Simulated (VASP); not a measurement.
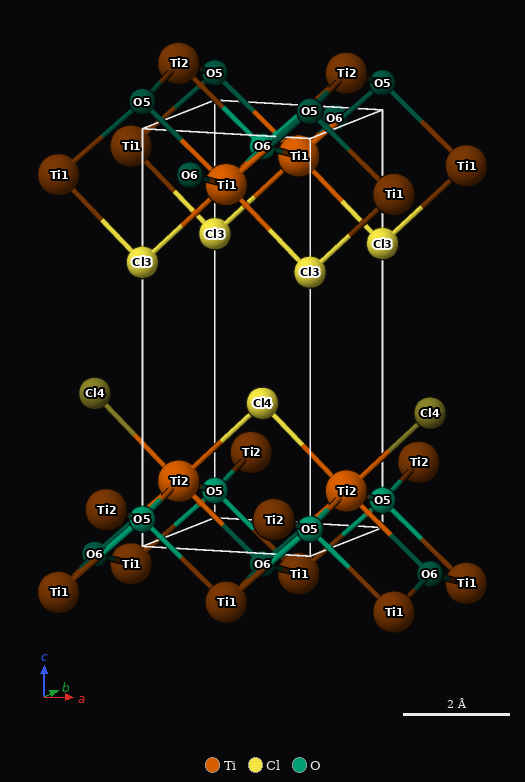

*The starting structure (ball-and-stick view of the cell of the calculation, seen slightly off an axis; neighbours outside the cell are drawn fainter; atoms are numbered from 1 in the order of the input).*

Near neighbours in the crystal (not all of them lie inside the picture): Ti has 2 Cl at 2.33 Å and 4 O at 1.97 to 2.27 Å; Cl has 2 Ti at 2.33 Å; O has 4 Ti at 1.97 to 2.27 Å.

**Geometry relaxation of TiClO (part 1 of 4)**

The run: geometry relaxation of TiClO (6 atoms in the cell). Method and program: Kohn-Sham DFT of a periodic cell, PBE, VASP PAW PBE potentials, recommended, no spin polarisation (VASP 6.6.1).

The structure derives from an entry of the Crystallography Open Database. It belongs to a series of runs on one base structure; here: strain = 0.01.

INCAR:
```
SYSTEM = TiClO
PREC = Accurate
ENCUT = 520
EDIFF = 1E-6
ISMEAR = -1
SIGMA = 0.05
LREAL = .FALSE.
LASPH = .TRUE.
NELM = 100
ALGO = Normal
ISIF = 2
LWAVE = .FALSE.
LCHARG = .FALSE.
GGA = PE
IBRION = 2
NSW = 40
EDIFFG = -0.01
```

KPOINTS:
```
regular mesh
0
G
  6 5 3
  0 0 0
```

POSCAR:
```
TiClO
1.0
    3.4138000000      0.0000000000      0.0000000000
    0.0000000000      3.8279000000      0.0000000000
    0.0000000000      0.0000000000      8.0300000000
Ti Cl O
2 2 2
Direct
    0.5000000000      0.0000000000      0.8780000000
    0.0000000000      0.5000000000      0.1220000000
    0.0000000000      0.0000000000      0.6800000000
    0.5000000000      0.5000000000      0.3200000000
    0.0000000000      0.0000000000      0.0650000000
    0.5000000000      0.5000000000      0.9350000000
```

Run on 1 thread of Intel Xeon (Sapphire Rapids), 64 GiB of memory available, shared host.

Launched with:
```bash
cat potpaw_PBE.64/Ti_sv/POTCAR potpaw_PBE.64/Cl/POTCAR potpaw_PBE.64/O/POTCAR > POTCAR
mpirun -np 1 vasp_std > vasp.out
```

OSZICAR:
```
N       E                     dE             d eps       ncg     rms          rms(c)
DAV:   1     0.645597376774E+03    0.64560E+03   -0.24884E+04  1440   0.176E+03
DAV:   2     0.533085364867E+02   -0.59229E+03   -0.57694E+03  1552   0.518E+02
DAV:   3    -0.446343992891E+02   -0.97943E+02   -0.96820E+02  2254   0.185E+02
DAV:   4    -0.515267878680E+02   -0.68924E+01   -0.68312E+01  2216   0.468E+01
DAV:   5    -0.519676007316E+02   -0.44081E+00   -0.43893E+00  1988   0.953E+00    0.224E+01
DAV:   6    -0.429474407765E+02    0.90202E+01   -0.66674E+01  1896   0.637E+01    0.947E+00
DAV:   7    -0.426880378295E+02    0.25940E+00   -0.76790E+00  1866   0.197E+01    0.563E+00
DAV:   8    -0.426760048636E+02    0.12033E-01   -0.12187E+00  1974   0.862E+00    0.159E+00
DAV:   9    -0.426494542425E+02    0.26551E-01   -0.20673E-01  1934   0.396E+00    0.832E-01
DAV:  10    -0.426517319684E+02   -0.22777E-02   -0.18259E-02  2002   0.107E+00    0.236E-01
DAV:  11    -0.426518856365E+02   -0.15367E-03   -0.16758E-03  2120   0.321E-01    0.807E-02
DAV:  12    -0.426520587463E+02   -0.17311E-03   -0.61528E-04  1874   0.181E-01    0.406E-02
DAV:  13    -0.426520606968E+02   -0.19506E-05   -0.79463E-05  2008   0.672E-02    0.395E-02
DAV:  14    -0.426520624679E+02   -0.17711E-05   -0.86863E-06  1600   0.198E-02    0.211E-02
DAV:  15    -0.426520682490E+02   -0.57812E-05   -0.24710E-05  1636   0.396E-02    0.451E-03
DAV:  16    -0.426520688819E+02   -0.63289E-06   -0.13811E-06   948   0.855E-03
   1 F= -.42652069E+02 E0= -.42629304E+02  d E =-.426521E+02
       N       E                     dE             d eps       ncg     rms          rms(c)
DAV:   1    -0.420353146549E+02    0.61675E+00   -0.64825E+01  1890   0.119E+02    0.234E+00
DAV:   2    -0.428263911099E+02   -0.79108E+00   -0.89195E+00  1472   0.198E+01    0.961E-01
DAV:   3    -0.428486596709E+02   -0.22269E-01   -0.43817E-01  2092   0.401E+00    0.698E-01
DAV:   4    -0.428465063581E+02    0.21533E-02   -0.31727E-02  1776   0.109E+00    0.328E-01
DAV:   5    -0.428469822812E+02   -0.47592E-03   -0.61933E-03  2044   0.492E-01    0.151E-01
DAV:   6    -0.428470622574E+02   -0.79976E-04   -0.82788E-04  1974   0.239E-01    0.136E-01
DAV:   7    -0.428471000109E+02   -0.37753E-04   -0.15570E-04  1874   0.861E-02    0.470E-02
DAV:   8    -0.428470912272E+02    0.87837E-05   -0.98277E-05  1816   0.605E-02    0.150E-02
DAV:   9    -0.428470951754E+02   -0.39483E-05   -0.18607E-05  1432   0.231E-02    0.141E-02
DAV:  10    -0.428470955998E+02   -0.42441E-06   -0.10964E-06   814   0.960E-03
   2 F= -.42847096E+02 E0= -.42817802E+02  d E =-.195027E+00
       N       E                     dE             d eps       ncg     rms          rms(c)
DAV:   1    -0.428467068621E+02    0.38831E-03   -0.37615E-02  1834   0.302E+00    0.592E-02
DAV:   2    -0.428471750893E+02   -0.46823E-03   -0.54036E-03  1456   0.483E-01    0.228E-02
DAV:   3    -0.428471875104E+02   -0.12421E-04   -0.25717E-04  2024   0.102E-01    0.162E-02
DAV:   4    -0.428471870645E+02    0.44592E-06   -0.18098E-05  1682   0.290E-02    0.717E-03
DAV:   5    -0.428471871603E+02   -0.95830E-07   -0.28313E-06  1234   0.126E-02
   3 F= -.42847187E+02 E0= -.42817765E+02  d E =-.195118E+00
       N       E                     dE             d eps       ncg     rms          rms(c)
DAV:   1    -0.428451577275E+02    0.20293E-02   -0.58280E-01  1654   0.107E+01    0.290E-01
DAV:   2    -0.428513175846E+02   -0.61599E-02   -0.69467E-02  1440   0.179E+00    0.115E-01
DAV:   3    -0.428514673731E+02   -0.14979E-03   -0.26767E-03  2028   0.357E-01    0.983E-02
DAV:   4    -0.428514537696E+02    0.13603E-04   -0.18691E-04  1736   0.935E-02    0.438E-02
DAV:   5    -0.428514604312E+02   -0.66616E-05   -0.49501E-05  2066   0.500E-02    0.102E-02
DAV:   6    -0.428514610675E+02   -0.63627E-06   -0.60864E-06  1574   0.192E-02
   4 F= -.42851461E+02 E0= -.42821519E+02  d E =-.427391E-02
       N       E                     dE             d eps       ncg     rms          rms(c)
DAV:   1    -0.428050240978E+02    0.46436E-01   -0.52427E+00  1668   0.320E+01    0.902E-01
DAV:   2    -0.428604770138E+02   -0.55453E-01   -0.62417E-01  1440   0.539E+00    0.339E-01
DAV:   3    -0.428617822290E+02   -0.13052E-02   -0.23503E-02  2022   0.107E+00    0.293E-01
DAV:   4    -0.428616564718E+02    0.12576E-03   -0.16269E-03  1766   0.271E-01    0.129E-01
DAV:   5    -0.428617028059E+02   -0.46334E-04   -0.43689E-04  2040   0.150E-01    0.287E-02
DAV:   6    -0.428617057960E+02   -0.29901E-05   -0.62421E-05  1754   0.610E-02    0.352E-02
DAV:   7    -0.428617059327E+02   -0.13663E-06   -0.56973E-06  1652   0.191E-02
   5 F= -.42861706E+02 E0= -.42830747E+02  d E =-.145188E-01
       N       E                     dE             d eps       ncg     rms          rms(c)
DAV:   1    -0.426430287823E+02    0.21868E+00   -0.20967E+01  1674   0.635E+01    0.185E+00
DAV:   2    -0.428661492786E+02   -0.22312E+00   -0.24899E+00  1448   0.108E+01    0.677E-01
DAV:   3    -0.428710705090E+02   -0.49212E-02   -0.89996E-02  2010   0.208E+00    0.594E-01
DAV:   4    -0.428704609981E+02    0.60951E-03   -0.60921E-03  1796   0.517E-01    0.257E-01
DAV:   5    -0.428706000565E+02   -0.13906E-03   -0.15585E-03  1978   0.282E-01    0.557E-02
DAV:   6    -0.428706076488E+02   -0.75922E-05   -0.23807E-04  1640   0.118E-01    0.717E-02
DAV:   7    -0.428706068354E+02    0.81340E-06   -0.22127E-05  2010   0.362E-02    0.386E-02
DAV:   8    -0.428706063307E+02    0.50469E-06   -0.95170E-06  1436   0.243E-02
   6 F= -.42870606E+02 E0= -.42838430E+02  d E =-.234192E-01
       N       E                     dE             d eps       ncg     rms          rms(c)
DAV:   1    -0.428549621842E+02    0.15645E-01   -0.16964E+00  1824   0.208E+01    0.334E-01
DAV:   2    -0.428743022664E+02   -0.19340E-01   -0.21908E-01  1440   0.324E+00    0.152E-01
DAV:   3    -0.428748052774E+02   -0.50301E-03   -0.69220E-03  2040   0.603E-01    0.979E-02
DAV:   4    -0.428748023784E+02    0.28990E-05   -0.31711E-04  1990   0.138E-01    0.504E-02
DAV:   5    -0.428748141904E+02   -0.11812E-04   -0.68218E-05  2064   0.749E-02    0.131E-02
DAV:   6    -0.428748160904E+02   -0.18999E-05   -0.19965E-05  1936   0.358E-02    0.113E-02
DAV:   7    -0.428748162824E+02   -0.19207E-06   -0.11657E-06  1062   0.105E-02
   7 F= -.42874816E+02 E0= -.42842314E+02  d E =-.420995E-02
       N       E                     dE             d eps       ncg     rms          rms(c)
DAV:   1    -0.427796817075E+02    0.95134E-01   -0.87079E+00  1808   0.469E+01    0.813E-01
DAV:   2    -0.428775287372E+02   -0.97847E-01   -0.11073E+00  1440   0.733E+00    0.345E-01
DAV:   3    -0.428799278208E+02   -0.23991E-02   -0.33660E-02  2020   0.135E+00    0.210E-01
DAV:   4    -0.428799222098E+02    0.56109E-05   -0.15637E-03  1978   0.306E-01    0.107E-01
DAV:   5    -0.428799743229E+02   -0.52113E-04   -0.31250E-04  2078   0.156E-01    0.285E-02
DAV:   6    -0.428799822804E+02   -0.79576E-05   -0.85965E-05  1850   0.750E-02    0.247E-02
DAV:   7    -0.428799831158E+02   -0.83537E-06   -0.72437E-06  1762   0.232E-02
   8 F= -.42879983E+02 E0= -.42846683E+02  d E =-.937679E-02
       N       E                     dE             d eps       ncg     rms          rms(c)
DAV:   1    -0.424800695856E+02    0.39991E+00   -0.34780E+01  1792   0.921E+01    0.153E+00
DAV:   2    -0.428711671909E+02   -0.39110E+00   -0.43482E+00  1440   0.147E+01    0.674E-01
DAV:   3    -0.428796730945E+02   -0.85059E-02   -0.12335E-01  2004   0.262E+00    0.408E-01
DAV:   4    -0.428793983344E+02    0.27476E-03   -0.57397E-03  1978   0.603E-01    0.214E-01
DAV:   5    -0.428795348853E+02   -0.13655E-03   -0.12682E-03  2054   0.327E-01    0.524E-02
DAV:   6    -0.428795660491E+02   -0.31164E-04   -0.32377E-04  1784   0.151E-01    0.506E-02
DAV:   7    -0.428795684804E+02   -0.24313E-05   -0.27368E-05  1984   0.444E-02    0.202E-02
DAV:   8    -0.428795698006E+02   -0.13202E-05   -0.52904E-06  1574   0.204E-02    0.282E-03
DAV:   9    -0.428795702746E+02   -0.47402E-06   -0.17809E-06  1130   0.100E-02
   9 F= -.42879570E+02 E0= -.42854780E+02  d E =-.896394E-02
       N       E                     dE             d eps       ncg     rms          rms(c)
DAV:   1    -0.426806131975E+02    0.19896E+00   -0.16609E+01  1792   0.649E+01    0.948E-01
DAV:   2    -0.428774113662E+02   -0.19680E+00   -0.21698E+00  1448   0.103E+01    0.523E-01
DAV:   3    -0.428818530272E+02   -0.44417E-02   -0.66661E-02  2042   0.191E+00    0.321E-01
DAV:   4    -0.428816637158E+02    0.18931E-03   -0.29109E-03  1912   0.471E-01    0.163E-01
DAV:   5    -0.428817164658E+02   -0.52750E-04   -0.94556E-04  2276   0.277E-01    0.475E-02
DAV:   6    -0.428817294186E+02   -0.12953E-04   -0.24841E-04  2032   0.121E-01    0.366E-02
DAV:   7    -0.428817297900E+02   -0.37141E-06   -0.16617E-05  1878   0.362E-02    0.158E-02
DAV:   8    -0.428817302734E+02   -0.48340E-06   -0.51358E-06  1522   0.184E-02
  10 F= -.42881730E+02 E0= -.42849806E+02  d E =-.111239E-01
       N       E                     dE             d eps       ncg     rms          rms(c)
DAV:   1    -0.428041731415E+02    0.77557E-01   -0.65201E+00  1800   0.409E+01    0.650E-01
DAV:   2    -0.428804930703E+02   -0.76320E-01   -0.85115E-01  1440   0.642E+00    0.304E-01
DAV:   3    -0.428821476336E+02   -0.16546E-02   -0.24725E-02  2028   0.118E+00    0.183E-01
DAV:   4    -0.428820957159E+02    0.51918E-04   -0.10989E-03  1950   0.279E-01    0.927E-02
DAV:   5    -0.428821254699E+02   -0.29754E-04   -0.26903E-04  2158   0.151E-01    0.250E-02
DAV:   6    -0.428821315762E+02   -0.61063E-05   -0.76632E-05  1858   0.720E-02    0.227E-02
DAV:   7    -0.428821322392E+02   -0.66298E-06   -0.62970E-06  1734   0.227E-02
  11 F= -.42882132E+02 E0= -.42854633E+02  d E =-.115259E-01
       N       E                     dE             d eps       ncg     rms          rms(c)
DAV:   1    -0.428618267144E+02    0.20305E-01   -0.16709E+00  1792   0.209E+01    0.313E-01
DAV:   2    -0.428819911557E+02   -0.20164E-01   -0.22365E-01  1440   0.329E+00    0.159E-01
DAV:   3    -0.428824282868E+02   -0.43713E-03   -0.65750E-03  2020   0.609E-01    0.961E-02
DAV:   4    -0.428824105245E+02    0.17762E-04   -0.28151E-04  1964   0.147E-01    0.483E-02
DAV:   5    -0.428824150935E+02   -0.45689E-05   -0.80758E-05  2236   0.827E-02    0.140E-02
DAV:   6    -0.428824160419E+02   -0.94841E-06   -0.23236E-05  1974   0.384E-02    0.116E-02
DAV:   7    -0.428824158537E+02    0.18818E-06   -0.14104E-06  1082   0.121E-02
  12 F= -.42882416E+02 E0= -.42852465E+02  d E =-.118095E-01
       N       E                     dE             d eps       ncg     rms          rms(c)
DAV:   1    -0.428595154715E+02    0.22901E-01   -0.33837E+00  1638   0.233E+01    0.557E-01
DAV:   2    -0.428866551745E+02   -0.27140E-01   -0.30077E-01  1488   0.402E+00    0.220E-01
DAV:   3    -0.428870093012E+02   -0.35413E-03   -0.95052E-03  1984   0.712E-01    0.180E-01
DAV:   4    -0.428868342796E+02    0.17502E-03   -0.82215E-04  1760   0.212E-01    0.850E-02
DAV:   5    -0.428868411604E+02   -0.68808E-05   -0.22545E-04  2010   0.115E-01    0.240E-02
DAV:   6    -0.428868440223E+02   -0.28619E-05   -0.32894E-05  2092   0.439E-02    0.205E-02
DAV:   7    -0.428868437661E+02    0.25615E-06   -0.24204E-06  1270   0.131E-02
  13 F= -.42886844E+02 E0= -.42859365E+02  d E =-.442791E-02
       N       E                     dE             d eps       ncg     rms          rms(c)
DAV:   1    -0.428660879808E+02    0.20756E-01   -0.27514E+00  1632   0.211E+01    0.494E-01
DAV:   2    -0.428885069007E+02   -0.22419E-01   -0.24729E-01  1488   0.364E+00    0.197E-01
DAV:   3    -0.428888057591E+02   -0.29886E-03   -0.77005E-03  1992   0.642E-01    0.163E-01
DAV:   4    -0.428886633185E+02    0.14244E-03   -0.63342E-04  1732   0.186E-01    0.802E-02
DAV:   5    -0.428886660418E+02   -0.27234E-05   -0.18138E-04  2036   0.103E-01    0.193E-02
DAV:   6    -0.428886689111E+02   -0.28692E-05   -0.26086E-05  1982   0.390E-02    0.178E-02
DAV:   7    -0.428886688405E+02    0.70537E-07   -0.19912E-06  1212   0.121E-02
  14 F= -.42888669E+02 E0= -.42863132E+02  d E =-.625299E-02
       N       E                     dE             d eps       ncg     rms          rms(c)
DAV:   1    -0.428841157904E+02    0.45531E-02   -0.49711E-01  1826   0.110E+01    0.190E-01
DAV:   2    -0.428905984092E+02   -0.64826E-02   -0.71421E-02  1456   0.178E+00    0.839E-02
DAV:   3    -0.428906712176E+02   -0.72808E-04   -0.26684E-03  2036   0.368E-01    0.649E-02
DAV:   4    -0.428906378722E+02    0.33345E-04   -0.19324E-04  1710   0.104E-01    0.307E-02
DAV:   5    -0.428906329311E+02    0.49411E-05   -0.58390E-05  2126   0.567E-02    0.857E-03
DAV:   6    -0.428906340512E+02   -0.11201E-05   -0.99295E-06  1686   0.253E-02    0.958E-03
DAV:   7    -0.428906343327E+02   -0.28156E-06   -0.86061E-07  1014   0.686E-03
  15 F= -.42890634E+02 E0= -.42863939E+02  d E =-.196549E-02
       N       E                     dE             d eps       ncg     rms          rms(c)
DAV:   1    -0.428902656987E+02    0.36835E-03   -0.34075E-02  1834   0.288E+00    0.500E-02
DAV:   2    -0.428907109165E+02   -0.44522E-03   -0.49060E-03  1456   0.466E-01    0.219E-02
DAV:   3    -0.428907159188E+02   -0.50023E-05   -0.18287E-04  2028   0.965E-02    0.170E-02
DAV:   4    -0.428907136679E+02    0.22509E-05   -0.12929E-05  1698   0.270E-02    0.810E-03
DAV:   5    -0.428907133095E+02    0.35844E-06   -0.36878E-06  1316   0.151E-02
  16 F= -.42890713E+02 E0= -.42863702E+02  d E =-.204447E-02
       N       E                     dE             d eps       ncg     rms          rms(c)
DAV:   1    -0.428907452783E+02   -0.31610E-04   -0.23157E-02  1440   0.840E-01    0.248E-02
DAV:   2    -0.428907861011E+02   -0.40823E-04   -0.46830E-04  1620   0.130E-01    0.131E-02
DAV:   3    -0.428907844872E+02    0.16139E-05   -0.13865E-05  1870   0.245E-02    0.857E-03
DAV:   4    -0.428907831515E+02    0.13357E-05   -0.72292E-06  1478   0.175E-02    0.344E-03
DAV:   5    -0.428907832934E+02   -0.14194E-06   -0.12975E-06   878   0.770E-03
  17 F= -.42890783E+02 E0= -.42863823E+02  d E =-.699840E-04
       N       E                     dE             d eps       ncg     rms          rms(c)
DAV:   1    -0.428907037962E+02    0.79355E-04   -0.86921E-02  1440   0.163E+00    0.464E-02
DAV:   2    -0.428908572260E+02   -0.15343E-03   -0.17663E-03  1644   0.251E-01    0.262E-02
DAV:   3    -0.428908515428E+02    0.56831E-05   -0.53238E-05  2056   0.478E-02    0.171E-02
DAV:   4    -0.428908463445E+02    0.51984E-05   -0.26426E-05  1532   0.318E-02    0.738E-03
DAV:   5    -0.428908468045E+02   -0.46005E-06   -0.52529E-06  1282   0.141E-02
  18 F= -.42890847E+02 E0= -.42863989E+02  d E =-.133495E-03
```

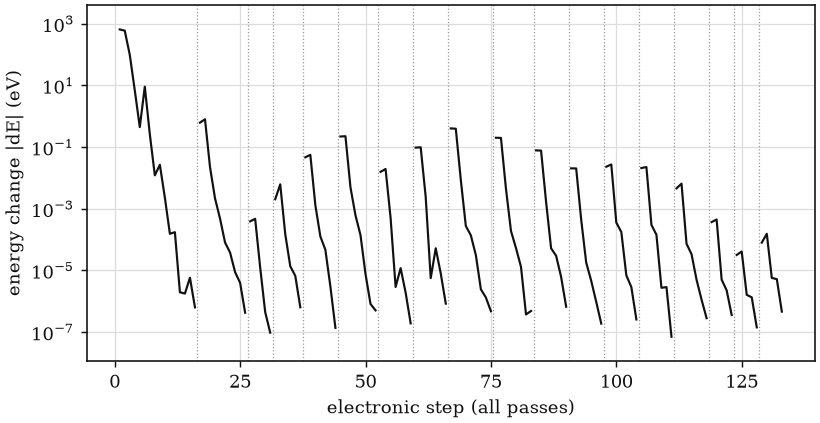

*Convergence of the self-consistent field: energy change |dE| against the electronic step. Each stretch between dotted lines is the SCF of one geometry step of a relaxation.*

The 18 ionic steps take 5 to 16 electronic steps each. The density is held fixed in the first few steps, and dE rises again when its update begins.

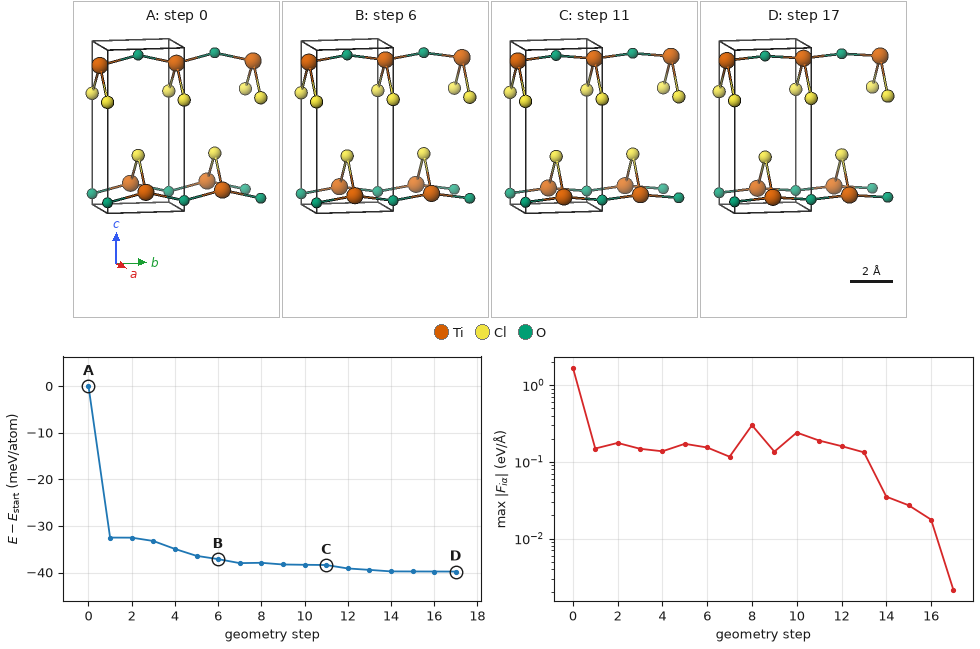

*Frames of the relaxation (ball-and-stick view of the cell of the calculation, repeated 1 × 2 × 1, seen slightly off an axis) above the curves, on which the letters mark them (steps are counted from 0).*

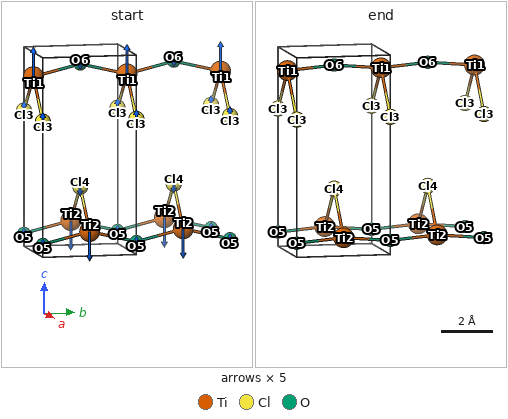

*Before (left) and after (right) the relaxation, at one scale (ball-and-stick view of the cell of the calculation, repeated 1 × 2 × 1, seen slightly off an axis). The blue arrows give the displacements, magnified 5 times.*

The energy falls by 39.8 meV per atom in 17 geometry steps. The largest force component goes from 1.7 to 0.0021 eV/Å. The largest moves, 0.24 Å, are those of Ti1 and Ti2. By element the largest moves are Ti 0.24 Å, Cl 0.08 Å, O 0.05 Å. The cell doesn't change. Distances before and after: Ti1–Ti2 3.227 → 2.957 Å, Ti1–O5 2.273 → 2.148 Å, Ti1–Cl3 2.333 → 2.445 Å, Ti1–O6 1.968 → 1.921 Å. Among the angles that change: Ti2–O5–Ti2 153.1° → 170.0°, Ti1–O5–Ti1 97.3° → 105.2°, Ti1–O5–Ti2 98.8° → 93.0°. The space group stays Pmmn (No. 59). (Atoms are counted from 1 in the order of the input.)

Parts of OUTCAR:
```
SYSTEM = TiClO
   PREC = Accurate
   ENCUT = 520
   EDIFF = 1E-6
   ISMEAR = -1
   LREAL = .FALSE.
   LASPH = .TRUE.
   NELM = 100
   ISIF = 2
   GGA = PE
   IBRION = 2
   NSW = 40
   EDIFFG = -0.01

 ion  position               nearest neighbor table
   1  0.500  0.000  0.878-   6 1.97   6 1.97   5 2.27   5 2.27   3 2.33   3 2.33
   2  0.000  0.500  0.122-   5 1.97   5 1.97   6 2.27   6 2.27   4 2.33   4 2.33
   3  0.000  0.000  0.680-   1 2.33   1 2.33
   4  0.500  0.500  0.320-   2 2.33   2 2.33
   5  0.000  0.000  0.065-   2 1.97   2 1.97   1 2.27   1 2.27
   6  0.500  0.500  0.935-   1 1.97   1 1.97   2 2.27   2 2.27

  LATTYP: Found a simple orthorhombic cell.
 ALAT       =     3.4138000000
 B/A-ratio  =     1.1213017751
 C/A-ratio  =     2.3522174703

  Lattice vectors:

 A1 = (   3.4138000000,   0.0000000000,   0.0000000000)
 A2 = (   0.0000000000,   3.8279000000,   0.0000000000)
 A3 = (   0.0000000000,   0.0000000000,   8.0300000000)
```

The PBE relaxation behind this (6 atoms in its input) needed 7.6 min of wall time on one MPI rank of Intel Xeon Platinum 8488C (Sapphire Rapids). The machine was shared with other jobs, which can slow a run.
